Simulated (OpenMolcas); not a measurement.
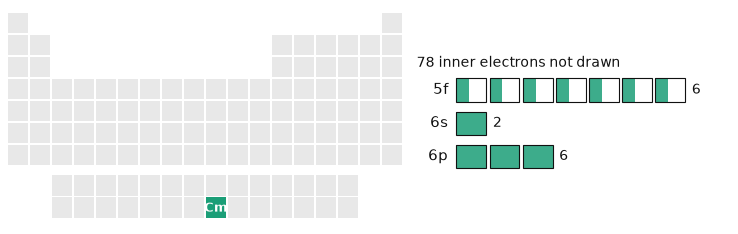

Left, the place of curium in the periodic table; right, the outer shells of the leading configuration of the lowest level: a box for each of the 2l + 1 orbitals, shaded by the share of the shell that is filled, with the electron count at the right.

# Multiconfigurational calculation, with input and output: Cm⁴⁺

System: Cm⁴⁺.
Method: state-averaged SS-CASPT2, IPEA shift 0.75, imaginary shift 0.4 hartree, closed shells 6s 6p correlated, active space 6 electrons in the shell 5f, basis ANO-RCC-VTZP, DKH2 scalar Hamiltonian, spin-orbit coupling by RASSI with atomic mean-field integrals (OpenMolcas).

Input file:
```
&GATEWAY
Coord
1

Cm 0.0 0.0 0.0
Basis=ANO-RCC-VTZP
Group=XYZ
NoMove
AngMom=0.0 0.0 0.0
AMFI
&SEWARD
&RASSCF
FileOrb=start.orb
Symmetry=1
Spin=7
nActEl=6 0 0
Inactive=21 22
Ras2=0 7
CIRoot=7 7 1
SDav=7
CIMx=300
Iter=120 100
PrWF=0.3
OrbListing=Nothing
MaxOrb=0
Atom
>>> COPY $Project.JobIph JOB001
&RASSCF
FileOrb=start.orb
Symmetry=1
Spin=5
nActEl=6 0 0
Inactive=21 22
Ras2=0 7
CIRoot=132 132 1
SDav=140
CIMx=300
Iter=120 100
PrWF=0.3
OrbListing=Nothing
MaxOrb=0
Atom
CIOnly
>>> COPY $Project.JobIph JOB002
&RASSCF
FileOrb=start.orb
Symmetry=1
Spin=3
nActEl=6 0 0
Inactive=21 22
Ras2=0 7
CIRoot=132 132 1
SDav=588
CIMx=300
Iter=120 100
PrWF=0.3
OrbListing=Nothing
MaxOrb=0
Atom
CIOnly
>>> COPY $Project.JobIph JOB003
&RASSI
NrOfJobIphs=2 7 77
1 2 3 4 5 6 7
1 2 3 4 5 6 7 8 9 10 11 12 13 14 15 16 17 18 19 20 21 22 23 24 25 26 27
28 29 30 31 32 33 34 35 36 37 38 39 40 41 42 43 44 45 46 47 48 49 50 51
52 53 54 55 56 57 58 59 60 61 62 63 64 65 66 67 68 69 70 71 72 73 74 75
76 77
IphNames
JOB001
JOB002
EJob
SpinOrbit
DIPRint=1.0
SOCoupling=1000.0
Subsets=2
MEES
Property=10
'ANGMOM' 1 'ANGMOM' 2 'ANGMOM' 3 'MLTPL  1' 1 'MLTPL  1' 2 'MLTPL  1' 3
'AMFI' 1 'AMFI' 2 'AMFI' 3 'MLTPL  2' 6
SOProperty=3
'ANGMOM' 1 'ANGMOM' 2 'ANGMOM' 3
>>> COPY JOB001 $Project.JobIph
&CASPT2
Multistate=7 1 2 3 4 5 6 7
NoMult
Frozen=20 19
IPEA=0.75
Imaginary=0.4
MaxIter=60
WThr=0.0 0.3 0.05
PrWF=0.5
NoMix
>>> COPY JOB002 $Project.JobIph
&CASPT2
Multistate=77 1 2 3 4 5 6 7 8 9 10 11 12 13 14 15 16 17 18 19 20 21 22
23 24 25 26 27 28 29 30 31 32 33 34 35 36 37 38 39 40 41 42 43 44 45 46
47 48 49 50 51 52 53 54 55 56 57 58 59 60 61 62 63 64 65 66 67 68 69 70
71 72 73 74 75 76 77
NoMult
Frozen=20 19
IPEA=0.75
Imaginary=0.4
MaxIter=60
WThr=0.0 0.3 0.05
PrWF=0.5
NoMix
```

The file start.orb holds starting orbitals from an earlier step. A driver script formed the levels outside the program, from RASSI's spin-orbit matrix and the CASPT2 energies (for multi-state variants, the effective Hamiltonian), averaged over the components of each term or state. The log and the time are those of the CASPT2 step.

Hardware: 1 thread of Arm Neoverse V2, 24 GiB of memory available, shared host.

Run as:
```bash
OMP_NUM_THREADS=1 MOLCAS_MEM=2252 MOLCAS_PROJECT=a pymolcas a.inp > a.log  # once for each step of the input, in one work folder
```

Output (extracts):
```
--- CASPT2 ---
Orbital specifications:
      -----------------------

      Symmetry species                           1   2
                                                ag  au
      Frozen orbitals                           20  19
      Inactive orbitals                          1   3
      Active orbitals                            0   7
      Secondary orbitals                        36  34
      Deleted orbitals                           0   0
      Number of basis functions                 57  63
Type of calculation                        SS-CASPT2
      Fock operator                              state-specific
      IPEA shift                                 0.75
      Real shift                                 0.00
      Imaginary shift                            0.40
      The input orbitals will be transformed to quasi-canonical
Reference energy:      -31188.5121275653
      E2 (Non-variational):      -0.4451469321
      Shift correction:          -0.0031567342
      E2 (Variational):          -0.4483036663
      Total energy:          -31188.9604312316
      Residual norm:              0.0000006856
      Reference weight:           0.92326
      Contributions to the CASPT2 correlation energy
      Active & Virtual Only:         -0.0849272985
      One Inactive Excited:          -0.2169777380
      Two Inactive Excited:          -0.1432418956
Reference energy:      -31188.5121275653
      E2 (Non-variational):      -0.4452434569
      Shift correction:          -0.0031696575
      E2 (Variational):          -0.4484131144
      Total energy:          -31188.9605406797
      Residual norm:              0.0000006660
      Reference weight:           0.92319
      Contributions to the CASPT2 correlation energy
      Active & Virtual Only:         -0.0849903830
      One Inactive Excited:          -0.2170112486
      Two Inactive Excited:          -0.1432418253
::    CASPT2 Root  1     Total energy: -31188.96043123
::    CASPT2 Root  2     Total energy: -31188.96054068
::    CASPT2 Root  3     Total energy: -31188.96049912
::    CASPT2 Root  4     Total energy: -31188.96036842
::    CASPT2 Root  5     Total energy: -31188.96031795
::    CASPT2 Root  6     Total energy: -31188.96051391
::    CASPT2 Root  7     Total energy: -31188.96041969
--- CASPT2 ---
Orbital specifications:
      -----------------------

      Symmetry species                           1   2
                                                ag  au
      Frozen orbitals                           20  19
      Inactive orbitals                          1   3
      Active orbitals                            0   7
      Secondary orbitals                        36  34
      Deleted orbitals                           0   0
      Number of basis functions                 57  63
Type of calculation                        SS-CASPT2
      Fock operator                              state-specific
      IPEA shift                                 0.75
      Real shift                                 0.00
      Imaginary shift                            0.40
      The input orbitals will be transformed to quasi-canonical
Reference energy:      -31188.4200964652
      E2 (Non-variational):      -0.4514601890
      Shift correction:          -0.0031730263
      E2 (Variational):          -0.4546332153
      Total energy:          -31188.8747296806
      Residual norm:              0.0000006184
      Reference weight:           0.92277
      Contributions to the CASPT2 correlation energy
      Active & Virtual Only:         -0.0956024913
      One Inactive Excited:          -0.2112111183
      Two Inactive Excited:          -0.1446465794
Reference energy:      -31188.4200964652
      E2 (Non-variational):      -0.4514749526
      Shift correction:          -0.0031741536
      E2 (Variational):          -0.4546491063
      Total energy:          -31188.8747455715
      Residual norm:              0.0000006181
      Reference weight:           0.92276
      Contributions to the CASPT2 correlation energy
      Active & Virtual Only:         -0.0956047759
      One Inactive Excited:          -0.2112230108
      Two Inactive Excited:          -0.1446471660
::    CASPT2 Root  1     Total energy: -31188.87472968
::    CASPT2 Root  2     Total energy: -31188.87474557
::    CASPT2 Root  3     Total energy: -31188.87472780
::    CASPT2 Root  4     Total energy: -31188.87473576
::    CASPT2 Root  5     Total energy: -31188.87468237
::    CASPT2 Root  6     Total energy: -31188.85007493
::    CASPT2 Root  7     Total energy: -31188.85047506
::    CASPT2 Root  8     Total energy: -31188.85044348
::    CASPT2 Root  9     Total energy: -31188.85013543
::    CASPT2 Root 10     Total energy: -31188.85018055
::    CASPT2 Root 11     Total energy: -31188.85030929
::    CASPT2 Root 12     Total energy: -31188.85079561
::    CASPT2 Root 13     Total energy: -31188.85039425
::    CASPT2 Root 14     Total energy: -31188.85129669
::    CASPT2 Root 15     Total energy: -31188.85019136
::    CASPT2 Root 16     Total energy: -31188.85048251
::    CASPT2 Root 17     Total energy: -31188.85067496
::    CASPT2 Root 18     Total energy: -31188.85013362
::    CASPT2 Root 19     Total energy: -31188.85071670
::    CASPT2 Root 20     Total energy: -31188.85119626
::    CASPT2 Root 21     Total energy: -31188.85054735
::    CASPT2 Root 22     Total energy: -31188.85013269
::    CASPT2 Root 23     Total energy: -31188.85694594
::    CASPT2 Root 24     Total energy: -31188.85705587
::    CASPT2 Root 25     Total energy: -31188.85697956
::    CASPT2 Root 26     Total energy: -31188.85683763
::    CASPT2 Root 27     Total energy: -31188.85673960
::    CASPT2 Root 28     Total energy: -31188.85659426
::    CASPT2 Root 29     Total energy: -31188.85715206
::    CASPT2 Root 30     Total energy: -31188.85658351
```

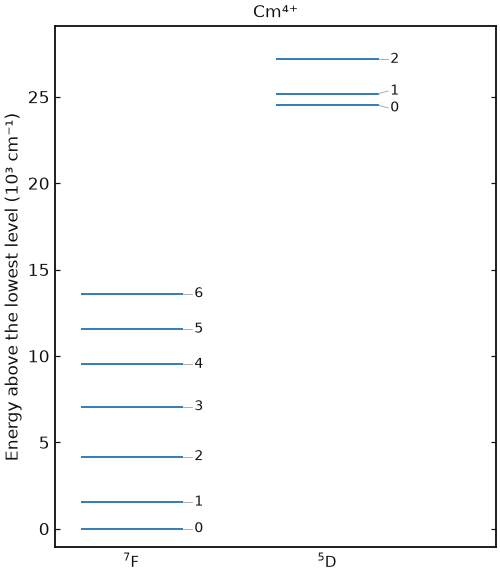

Level diagram of Cm⁴⁺. The lowest level is 5f⁶ ⁷F₀. The first excited level, 5f⁶ ⁷F₁, lies at 1,540 cm⁻¹. The ground term spreads over 13,600 cm⁻¹ in the order J = 0, 1, 2, 3, 4, 5, 6, a normal multiplet. All levels drawn have even parity, so no electric dipole line joins them. The leading LS term holds 80 % of a level on average, 72 % of the ground level. Spin-orbit coupling puts the ground level 13,600 cm⁻¹ below the lowest spin-free term.

| Configuration | Level | E (cm⁻¹) | Landé g |
| --- | --- | --- | --- |
| 5f⁶ | ⁷F₀ | 0 | – |
| 5f⁶ | ⁷F₁ | 1,541 | 1.498 |
| 5f⁶ | ⁷F₂ | 4,174 | 1.495 |
| 5f⁶ | ⁷F₃ | 7,060 | 1.490 |
| 5f⁶ | ⁷F₄ | 9,510 | 1.482 |
| 5f⁶ | ⁷F₅ | 11,550 | 1.476 |
| 5f⁶ | ⁷F₆ | 13,600 | 1.470 |
| 5f⁶ | ⁵D₀ | 24,500 | – |
| 5f⁶ | ⁵D₁ | 25,190 | 1.431 |
| 5f⁶ | ⁵D₂ | 27,170 | 1.438 |

Results in brief:

- outcome: converged; degenerate states are split by up to 268 cm⁻¹
- lowest level: 5f⁶ ⁷F₀
- first excited level: 5f⁶ ⁷F₁, 1,541 cm⁻¹
- energy of the lowest spin-free term: −31188.96044 hartree
- energy of the lowest spin-orbit level: −31189.02247 hartree
- CASPT2 correlation energy: −0.4483 hartree
- largest spread among components of a term: 268.1 cm⁻¹
- lowest reference weight: 0.921
- wall time: 61 s

Remarks:

The components of ⁵L, which symmetry makes degenerate, are split by 268 cm⁻¹ in CASPT2, and those of 5 more by over 50 cm⁻¹. This is an artefact; the levels of such states rest on averages and are uncertain by about as much. To bear in mind: only configurations of the active space are included; spin-free states above about 37,000 cm⁻¹ are left out of the spin-orbit step.
